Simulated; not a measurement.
## Single-point calculation of SnO2

SnO2 (Pbcn, 12 atoms in the cell), computed with DFT LDA, scalar-relativistic, plane waves, PAW, PAW set soft_1, no spin polarisation.

The structure derives from a Materials Project entry. Figures and captions count atoms from 1; the log counts them from 0 in places.

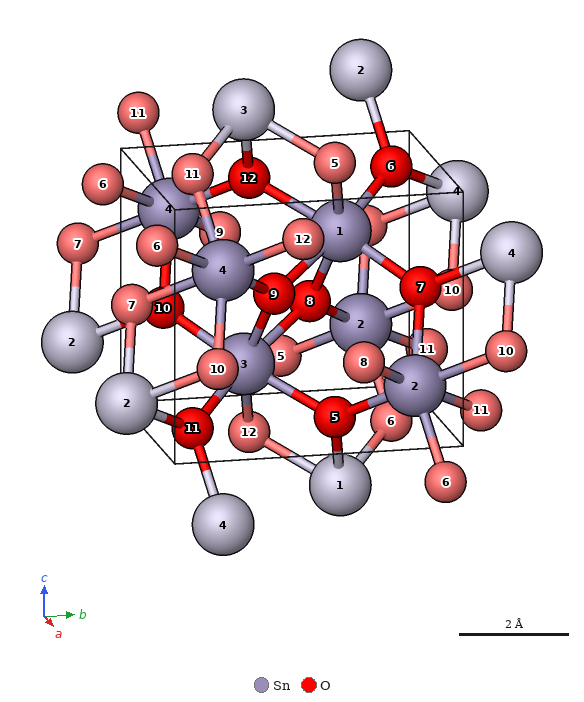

Fig. 1: The input geometry (ball-and-stick view of the cell of the calculation, seen slightly off an axis; neighbours outside the cell are drawn fainter; atoms are numbered from 1 in the order of the input). Near neighbours in the crystal (not all of them lie inside the picture): Sn has 6 O at 1.91 to 1.99 Å; O has 3 Sn at 1.91 to 1.99 Å.

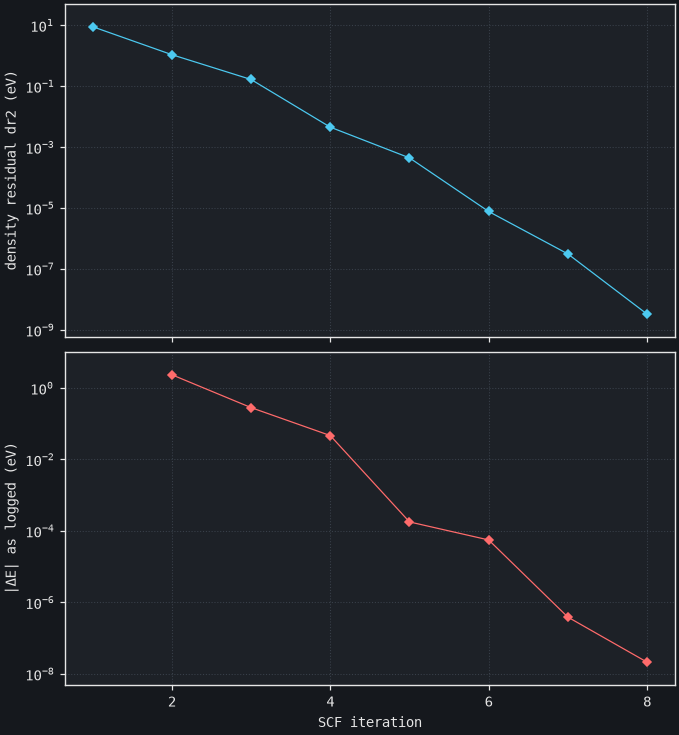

Fig. 2: Convergence of the self-consistent field: density residual dr2 and size of the energy change against the SCF iteration. The residual falls at every step.

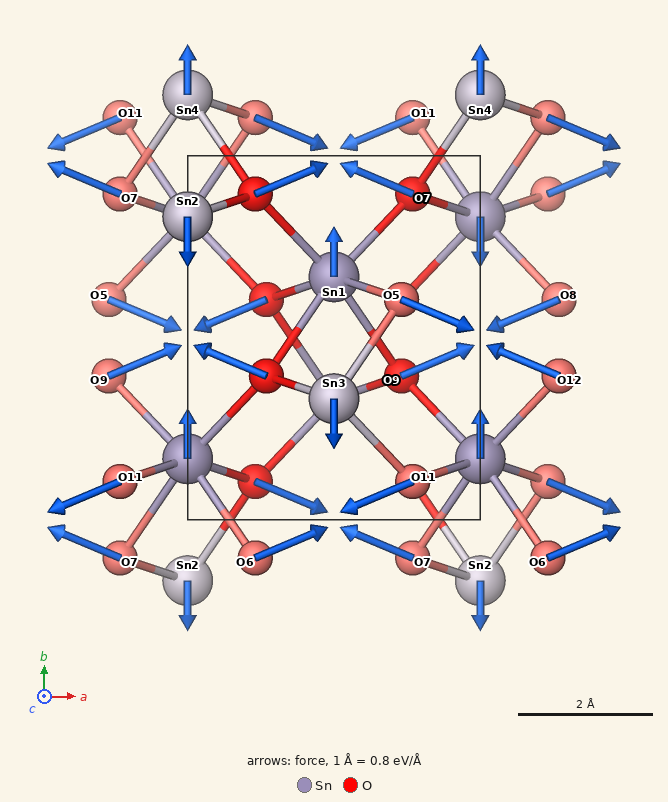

Fig. 3: Forces on the atoms as blue arrows (ball-and-stick view of the cell of the calculation, along the c axis; neighbours outside the cell are drawn fainter; atoms are numbered from 1 in the order of the input). The largest act on all 8 O atoms (1.00 eV/Å); all 4 Sn atoms (0.61 eV/Å). The geometry is not a stationary point of this energy.

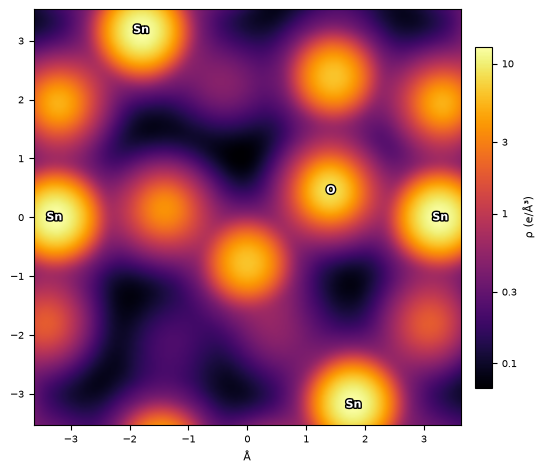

Fig. 4: Valence charge density (pseudo) on the (111) plane of the conventional cell. Atoms in the plane: Sn and O. Sn–O (1.92 Å): the density is about 0.87 e/Å³ at the midpoint. Away from the nuclei the density in this plane falls to 0.07 e/Å³ at its lowest. In a PAW calculation such maps are meaningful between the atoms, not at the nuclei.

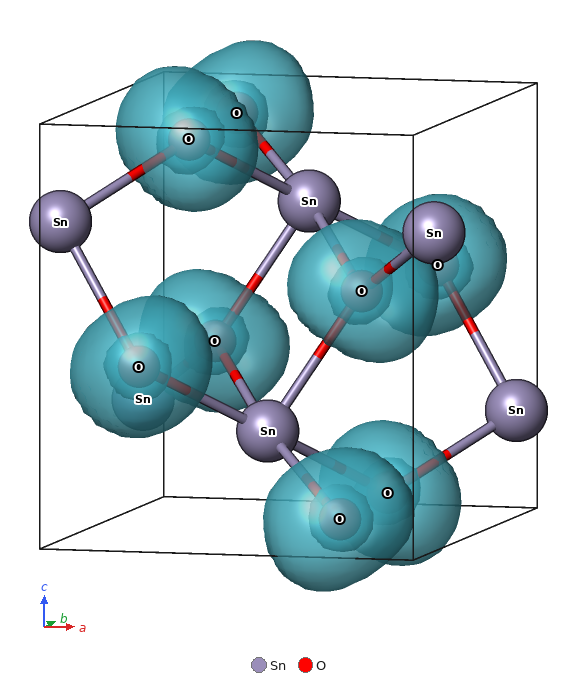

Fig. 5: Isosurface of the electron localisation function at 0.7 (cyan), seen slightly off an axis. Only the valence region is drawn (cores and ρ < 0.01 e/Å³ removed). Sticks mark near contacts. The outline is the cell set on symmetry axes. Profiles from the grid: Sn–O (1.91 Å): the ELF is about 0.30 at the midpoint. Sn–O (1.99 Å): the ELF is about 0.25 at the midpoint.

These pictures come from the run below.

### Input file
```yaml
crystal:
  lattice:
    - [4.3968334032, 0.0, 0.0]
    - [0.0, 5.4679940902, 0.0]
    - [0.0, 0.0, 4.8645156636]
  atoms:
    - { symbol: Sn, position: [0.5, 0.6673419135, 0.75] }
    - { symbol: Sn, position: [0.0, 0.8326580865, 0.25] }
    - { symbol: Sn, position: [0.5, 0.3326580865, 0.25] }
    - { symbol: Sn, position: [0.0, 0.1673419135, 0.75] }
    - { symbol: O, position: [0.7309254637, 0.6050162923, 0.0776916535] }
    - { symbol: O, position: [0.2309254637, 0.8949837077, 0.9223083465] }
    - { symbol: O, position: [0.7690745363, 0.8949837077, 0.5776916535] }
    - { symbol: O, position: [0.2690745363, 0.6050162923, 0.4223083465] }
    - { symbol: O, position: [0.7309254637, 0.3949837077, 0.5776916535] }
    - { symbol: O, position: [0.2309254637, 0.1050162923, 0.4223083465] }
    - { symbol: O, position: [0.7690745363, 0.1050162923, 0.0776916535] }
    - { symbol: O, position: [0.2690745363, 0.3949837077, 0.9223083465] }
basis:
  ecutwfc: 520.0
kpoints:
  mp_grid: { grid: [6, 6, 6] }
hamiltonian:
  xc: lda
  pseudopotentials: { kind: paw, paw: { folder: soft_1 } }
scf:
  occupations: { method: gaussian, width: 0.05 }
output:
  forces: true
  stress: true
  eigenvalues: true
  write_density: true
  write_potential: true
  elf: true
  volumetric_format: npy
```

Command:
```bash
dft run input.yaml --threads 4 --pin off --max-ram 8192MiB --backend cpu --events-out ev --progress --plain --runs-dir out
```

### Log
```
Warning: [file] the record states the generating functional pbe (its physics header spells it `PBE`), which answers neither for hamiltonian.xc's functional nor for the lda family's — results may be inconsistent (PPs are generated against a specific XC)
Warning: [file] the record states the generating functional pbe (its physics header spells it `PBE`), which answers neither for hamiltonian.xc's functional nor for the lda family's — results may be inconsistent (PPs are generated against a specific XC)
Engine: dft, aarch64-unknown-linux-gnu
Pseudopotentials: kind: paw
Pseudopotential: Sn, paw, valence charge 14, recommended cutoff 420 eV (normal), [file]
Pseudopotential: O, paw, valence charge 6, recommended cutoff 420 eV (normal), [file]
Functional definition: SPW92
  exchange = slater_x
  correlation = pw_c
Crystal: 12 atoms, lattice volume = 116.952 Å³
Basis set: ecut = 520 eV, 3147 PW (Γ)
Bands: 64, of which v1, the nominal top of the filled ones, is band 52 counted from 1 (51 counted from 0)
Symmetry: 8 space group operations
Space group: Pbcn (ITA 60), of the structure as read, at distance tolerance 4.9e-5 Å
k-points: 64 of 216
Non-local potential: Sn, projectors of the file, l = 0: 2, l = 1: 2, l = 2: 2, l = 3: 1
Non-local potential: O, projectors of the file, l = 0: 2, l = 1: 2, l = 2: 1
PAW form: soft (Blöchl's): semilocal exchange-correlation on the pseudo side does not see the compensation charge
PAW frozen core: Sn, regenerated for the run's functional, and the local potential with it (the file was generated under x = pbe(κ = 0.804, μ = 0.2195149727645171), c = pbe(β = 0.06672455060314922))
PAW frozen core: O, regenerated for the run's functional, and the local potential with it (the file was generated under x = pbe(κ = 0.804, μ = 0.2195149727645171), c = pbe(β = 0.06672455060314922))
PAW one-centre angular grid: Sn, 590 points (default); XC on 64 Gauss nodes
PAW one-centre angular grid: O, 110 points (default); XC on 64 Gauss nodes
Initial density: superposition of atomic densities (chi_scale 0.1, normalization cell, long waves kept (reshape's long-wave potential 0.00 eV rms))
Initial wavefunctions: pseudopotential atomic-orbital guess
Functional: x = slater, c = lda
SCF iter   1: F=—  HF=-27960.200846 eV  |F-HF|=—  |Δ(HF+E_count)|=         —  Δρ=9.86e-2  dr2=9.03e0  ethr=3.10e-3  ⟨swp⟩=6.5  Hψ=17487  notcnv=0  defer=37
preconditioner: auto → Resta (q_TF=auto, 2.675 Å⁻¹)  ε∞=3.6  [insulator: Δε(μ)=4.312 eV  Ē_g=21.847 eV  σ=0.050 eV  W_gap=1.00  n_scr=34 (ndim 8)  ℏωp=35.0 eV  f_vac=0.000  D(μ)=0.00/eV (n_scr^D=0)  ε∞_Penn≈3.6]
SCF iter   2: F=—  HF=-27957.847007 eV  |F-HF|=—  |Δ(HF+E_count)|=    2.35e0  Δρ=3.94e-2  dr2=1.09e0  ethr=3.10e-3  ⟨swp⟩=2.7  Hψ=7456  notcnv=0  defer=421
SCF iter   3: F=—  HF=-27957.563694 eV  |F-HF|=—  |Δ(HF+E_count)|=   2.83e-1  Δρ=1.42e-2  dr2=1.67e-1  ethr=1.04e-3  ⟨swp⟩=3.0  Hψ=6757  notcnv=0  defer=421
SCF iter   4: F=—  HF=-27957.516967 eV  |F-HF|=—  |Δ(HF+E_count)|=   4.67e-2  Δρ=2.13e-3  dr2=4.55e-3  ethr=1.60e-4  ⟨swp⟩=2.4  Hψ=5365  notcnv=0  defer=421
SCF iter   5: F=—  HF=-27957.516788 eV  |F-HF|=—  |Δ(HF+E_count)|=   1.79e-4  Δρ=7.13e-4  dr2=4.46e-4  ethr=4.38e-6  ⟨swp⟩=2.8  Hψ=7502  notcnv=0  defer=421
SCF iter   6: F=—  HF=-27957.516844 eV  |F-HF|=—  |Δ(HF+E_count)|=   5.60e-5  Δρ=1.00e-4  dr2=7.74e-6  ethr=4.28e-7  ⟨swp⟩=2.7  Hψ=6390  notcnv=0  defer=421
SCF iter   7: F=—  HF=-27957.516844 eV  |F-HF|=—  |Δ(HF+E_count)|=   3.88e-7  Δρ=1.60e-5  dr2=3.13e-7  ethr=7.44e-9  ⟨swp⟩=2.0  Hψ=5691  notcnv=0  defer=421
SCF iter   8: F=-27957.516844 eV  HF=-27957.516844 eV  |F-HF|=9.39e-10  |Δ(HF+E_count)|=   2.13e-8  Δρ=1.82e-6  dr2=3.31e-9  ethr=9.62e-11  ⟨swp⟩=18.5  Hψ=34495  notcnv=0
SCF 1 converged in 8 iterations: F = -27957.516844 eV  dr2 = 3.31e-9
  greatest PAW one-centre occupation: 0.999 electrons in one spin orbital (limit 2), on the Sn atom at site 3 (counted from 0), in its partial waves of l = 2
SCF converged after 8 iterations
Free energy (F): -27957.516844 eV
Harris-Foulkes:  -27957.516844 eV  (|F-HF|=9.39e-10)
Internal energy: -27957.516844 eV  (E = F + TS)
E sigma→0 (E₀):  -27957.516844 eV
Fermi energy:    14.080442 eV
--- Per-component energies (eV) ---
  E_band       = 85.028834
  E_kinetic    = 2089.598003
  E_local      = -5421.623294  (includes V_loc(G=0)·N_el)
  E_nonlocal   = 1052.752355
  E_hartree    = 2564.316815
  E_xc         = -1074.810981
  E_vxc        = -1065.411637  (∫ρ·V_xc dr)
  E_paw        = -18149.144672  (= ΣΔE_a)
  E_vpaw       = -1698.921955  (= ΣTr[D̂ρ^β])
  E_aug_tail   = 0.002034  (compensation charges beyond the density's cutoff)
  E_ewald      = -9021.082038
  E_core_change = 2.474936  (= ΣΔE_core)
  E_smearing   = -0.000000  (= −TS)
  E_closure    = -0.000000  (closes the sum)
  Σ components = -27957.516844   (vs F -27957.516844, Δ=0.00e0)
--- Forces (eV/Å), atoms counted from 1 ---
  atom   1  Sn    -0.00000000     0.61187496     0.00000000
  atom   2  Sn     0.00000000    -0.61187496     0.00000000
  atom   3  Sn    -0.00000000    -0.61187496     0.00000000
  atom   4  Sn     0.00000000     0.61187496    -0.00000000
  atom   5  O      0.88162577    -0.37224721     0.29542464
  atom   6  O      0.88162577     0.37224721    -0.29542464
  atom   7  O     -0.88162577     0.37224721     0.29542464
  atom   8  O     -0.88162577    -0.37224721    -0.29542464
  atom   9  O      0.88162577     0.37224721     0.29542464
  atom  10  O      0.88162577    -0.37224721    -0.29542464
  atom  11  O     -0.88162577    -0.37224721     0.29542464
  atom  12  O     -0.88162577     0.37224721    -0.29542464
  max |Σ_I F_I| component: 2.22e-16 eV/Å
--- Stress (GPa, compression-positive) ---
       56.414836       0.000000       0.000000
        0.000000      51.616150       0.000000
        0.000000       0.000000      65.148176
  P = ⅓ Tr σ = 57.7264 GPa (577.264 kbar)
--- Band table (eV; the first three rows and the last of 64) ---
  k-point 0: bands = ["-8.8177", "-8.5539", "-8.3949", "-8.0896", "-7.9421", "-7.7622", "-7.3190", "-7.0746", "-7.0509", "-6.9787", "-6.9334", "-6.9177", "-6.8959", "-6.7954", "-6.6849", "-6.6759", "-6.6729", "-6.6564", "-6.6321", "-6.6150", "-6.5923", "-5.1283", "-4.8507", "-4.5375", "-4.2179", "-2.2658", "-2.2338", "-1.8149", "3.6800", "4.8426", "4.8681", "6.3316", "6.7079", "6.9777", "7.3138", "8.7822", "8.8357", "8.8357", "8.8397", "9.8887", "9.9664", "10.0526", "10.4595", "10.6701", "10.8994", "11.3239", "11.3545", "11.7353", "11.8235", "11.8969", "12.0538", "12.2024", "15.9585", "20.0752", "20.6323", "20.7107", "21.0937", "21.4961", "22.9037", "23.6218", "23.8462", "23.9407", "23.9816", "24.6150"]
  k-point 1: bands = ["-8.7460", "-8.6348", "-8.5674", "-7.8379", "-7.8334", "-7.6083", "-7.3069", "-7.3044", "-7.0708", "-6.9836", "-6.9365", "-6.9283", "-6.8772", "-6.7989", "-6.7403", "-6.6840", "-6.6629", "-6.6278", "-6.6217", "-6.6107", "-6.6056", "-5.3620", "-4.6221", "-4.5397", "-4.3705", "-2.1919", "-2.1867", "-1.9403", "3.7735", "4.7472", "5.0696", "6.4756", "7.0613", "7.0667", "7.2108", "7.9897", "8.4695", "8.7057", "9.5231", "9.5380", "9.5575", "10.6070", "10.7053", "10.9229", "10.9432", "11.2799", "11.2959", "11.4956", "11.7453", "11.9265", "12.0646", "12.1206", "16.5108", "20.5286", "20.5438", "20.6730", "20.8856", "21.4123", "22.2247", "23.4684", "23.7800", "23.7842", "24.1505", "24.3263"]
  k-point 2: bands = ["-8.7524", "-8.7350", "-8.5344", "-7.7633", "-7.5559", "-7.4461", "-7.3025", "-7.2764", "-7.1045", "-7.0009", "-6.9976", "-6.9460", "-6.8306", "-6.8278", "-6.7936", "-6.7024", "-6.6451", "-6.6388", "-6.6378", "-6.6183", "-6.5711", "-5.8854", "-4.7905", "-4.6683", "-3.8466", "-2.3683", "-2.1003", "-2.0655", "4.0151", "4.5363", "5.8140", "6.6428", "6.9815", "7.2876", "7.5007", "7.7859", "7.8129", "8.4970", "8.5101", "9.6927", "9.7331", "10.3528", "10.7832", "10.9577", "11.2556", "11.2932", "11.5216", "11.6076", "11.7518", "11.9720", "12.0312", "12.0900", "17.6886", "19.9723", "20.4921", "20.5128", "21.5823", "21.6046", "21.6141", "22.3334", "22.9602", "23.7055", "24.5471", "24.8814"]
  k-point 63: bands = ["-8.5561", "-8.5561", "-8.5561", "-8.5561", "-7.5108", "-7.5108", "-7.5108", "-7.5108", "-6.9651", "-6.9651", "-6.9651", "-6.9651", "-6.6947", "-6.6947", "-6.6947", "-6.6947", "-6.6274", "-6.6274", "-6.6274", "-6.6274", "-4.9995", "-4.9995", "-4.9995", "-4.9995", "-3.3286", "-3.3286", "-3.3286", "-3.3286", "5.6877", "5.6877", "5.6877", "5.6877", "7.6270", "7.6270", "7.6270", "7.6270", "8.5318", "8.5318", "8.5318", "8.5318", "10.3230", "10.3230", "10.3230", "10.3230", "11.2977", "11.2977", "11.2977", "11.2977", "11.7614", "11.7614", "11.7614", "11.7614", "19.8428", "19.8428", "19.8428", "19.8428", "22.1836", "22.1836", "22.1836", "22.1836", "24.9200", "24.9200", "24.9200", "24.9200"]
```

### Key numbers

- outcome: converged
- space group (tolerance 0.01 Å): Pbcn (60)
- electrons treated: 104
- free energy: −27957.5168 eV
- Fermi energy: 14.080 eV
- gap on the k-point mesh: 3.76 eV
- pressure: 57.73 GPa
- largest force (length of the vector): 1.002 eV/Å
- hardware: 4 threads of Arm Neoverse N1, 98 GiB of memory available, shared host
- wall time: 29 s (CPU time 1.9 min)
- peak memory: 0.8 GiB

### Notes

Warnings of the run: the PAW datasets were made with another functional. The cell is under a pressure of 58 GPa at this level, so it is not at its equilibrium volume.
